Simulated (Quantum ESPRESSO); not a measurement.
# YCo₅: 7 runs along one coordinate

System: YCo₅ (P6/mmm, 6 atoms in the cell).
Method: Kohn-Sham DFT of a periodic cell, LDA, GBRV 1.5 LDA, spin-polarised (Quantum ESPRESSO 7.5).

The 7 runs differ only in the geometry, by an even scaling of the cell at fixed fractional positions. The structure derives from an entry of the Crystallography Open Database.

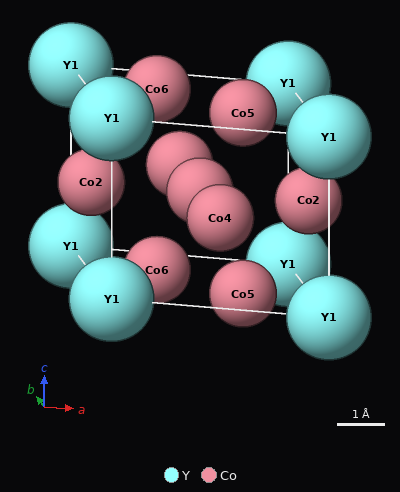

Figure 1. The structure of run 4 (spheres-only view of the cell of the calculation, seen slightly off an axis; atoms are numbered from 1 in the order of the input).

### Input of run 4
```
&CONTROL
  calculation = 'scf'
  prefix = 'pwscf'
  outdir = './tmp'
  pseudo_dir = './pseudo'
  tprnfor = .true.
  tstress = .true.
  disk_io = 'nowf'
/
&SYSTEM
  ibrav = 0
  nat = 6
  ntyp = 2
  ecutwfc = 45
  ecutrho = 360
  nbnd = 65
  occupations = 'smearing'
  smearing = 'fd'
  degauss = 0.00367493
  nspin = 2
  starting_magnetization(1) = 0
  starting_magnetization(2) = 0.1176
/
&ELECTRONS
  conv_thr = 1.2d-09
  electron_maxstep = 120
  mixing_beta = 0.3
/
ATOMIC_SPECIES
Y     88.9058 y_lda_v1.4.uspp.F.UPF
Co    58.9332 co_lda_v1.2.uspp.F.UPF
CELL_PARAMETERS angstrom
   4.9420000000    0.0000000000    0.0000000000
  -2.4710000000    4.2798975455    0.0000000000
   0.0000000000    0.0000000000    3.9760000000
ATOMIC_POSITIONS crystal
Y      0.0000000000    0.0000000000    0.0000000000
Co     0.0000000000    0.5000000000    0.5000000000
Co     0.5000000000    0.5000000000    0.5000000000
Co     0.5000000000    0.0000000000    0.5000000000
Co     0.6666666667    0.3333333333    0.0000000000
Co     0.3333333333    0.6666666667    0.0000000000
K_POINTS automatic
4 4 5 0 0 0
```

Command:
```bash
OMP_NUM_THREADS=1 mpirun -n 2 pw.x -nk 2 -in pw.in > pw.out
```

Run 6 differs from it as follows:
```diff
-   4.9420000000    0.0000000000    0.0000000000
-  -2.4710000000    4.2798975455    0.0000000000
-   0.0000000000    0.0000000000    3.9760000000
+   5.0070337737    0.0000000000    0.0000000000
+  -2.5035168868    4.3362184456    0.0000000000
+   0.0000000000    0.0000000000    4.0283217896
```

### Results, with one run withheld

| run | volume per atom (Å³) | free energy per atom, from the lowest run given (meV) | pressure (GPa) |
| --- | --- | --- | --- |
| 1 | 13.175 | 0.00 | −6.74 |
| 2 | 13.456 | 13.77 | −9.97 |
| 3 | 13.736 | 32.94 | −12.88 |
| 4 | 14.016 | 56.92 | −15.48 |
| 5 | 14.297 | 85.21 | −17.79 |
| 6 | 14.577 | ? | ? |
| 7 | 14.857 | 152.81 | −21.61 |

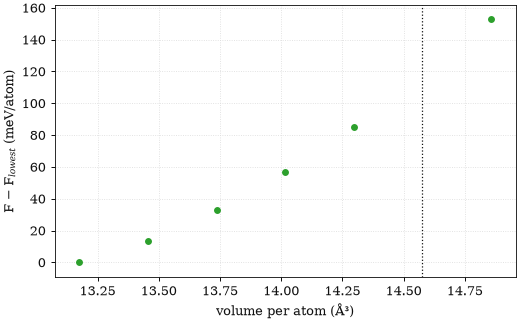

Figure 2. Free energy per atom of the runs given; the dotted line marks run 6.

What should run 6 give?

A cubic polynomial in V^(−2/3) (the Birch–Murnaghan form), fitted to the 6 runs given, misses them by at most 0.03 meV per atom. With x = V^(−2/3) − 0.17294 Å⁻², it reads F = 46.813 − 10524 x + 4.9193e+05 x² + 2.7357e+05 x³ (meV per atom). At run 6 it gives 117.32 meV per atom, and the run itself gives 117.32. The slope of the fit gives a pressure −dF/dV of −19.37 GPa there, and the run prints −19.84 GPa. The two needn't agree exactly: the fit is approximate, and the printed stress is taken on a finite basis. The fit has no minimum inside this range.

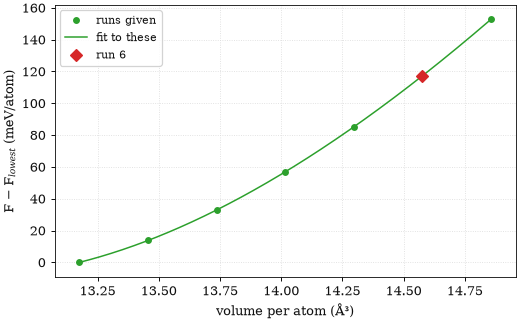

Figure 3. The fit and the withheld run.

### Some lines of the output (run 6)
```
[...]
     total energy              =   -1584.51840379 Ry
     total energy              =   -1584.52430556 Ry
     total energy              =   -1584.52447645 Ry
     total energy              =   -1584.52450522 Ry
     total energy              =   -1584.52458357 Ry
     total energy              =   -1584.52456900 Ry
     total energy              =   -1584.52458153 Ry
     total energy              =   -1584.52458241 Ry
     total energy              =   -1584.52458244 Ry
     the Fermi energy is    14.4873 ev
!    total energy              =   -1584.52458244 Ry
     The total energy is F=E-TS. E is the sum of the following terms:
     Computing stress (Cartesian axis) and pressure
          total   stress  (Ry/bohr**3)                   (kbar)     P=     -198.38
```

Notes: Points of doubt noted for this run: coarse mesh.

Timing: 7 timed runs behind this (LDA single point; inputs of 6 atoms) needed 80 s to 1.7 min of wall time each (median 85 s), on 2 MPI ranks of Arm Neoverse V2. The hosts were shared with other jobs, which can slow a run.
